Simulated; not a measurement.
# Density of states of ZrNBr monolayer

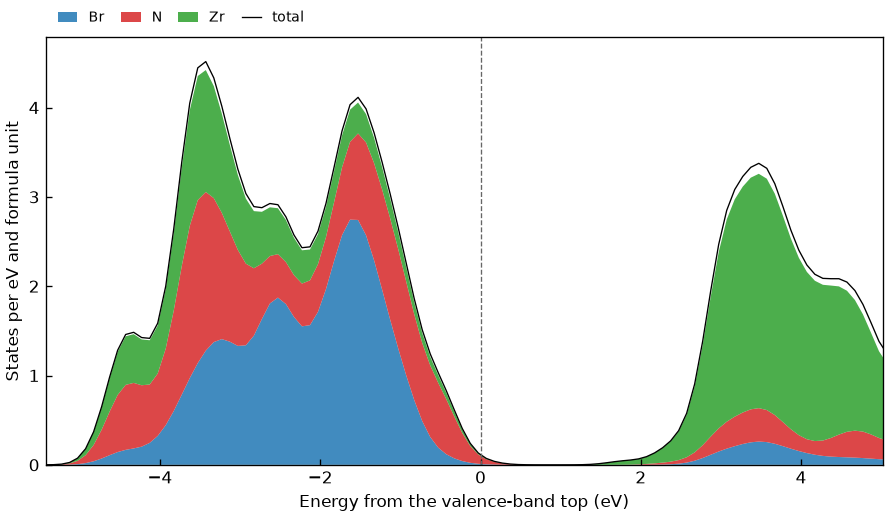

ZrNBr monolayer, with a = 3.565 Å and b = 4.076 Å in the plane. Computed with PBEsol (a plane-wave cutoff of 420 eV and 8 × 6 × 1 k-points). The curves are smoothed (Gaussian, σ = 0.19 eV). Zero is the top of the valence band.

At the top of the valence band, within 1 eV of its edge, the states are mostly N 2p (63 %) with Br 4p (26 %). Above the gap of 1.8 eV, the first 1.5 eV of empty states are mostly Zr 4d (80 %).

PBEsol as a rule gives too small a gap.

Cost of the run (SCF, states at listed k-points, fields at the nuclei and DOS, PBEsol, ZrBrN, 6 atoms, k-mesh 8×6×1, cutoff 420 eV): 23 s of wall time on 2 threads of Arm Neoverse V1, shared host.
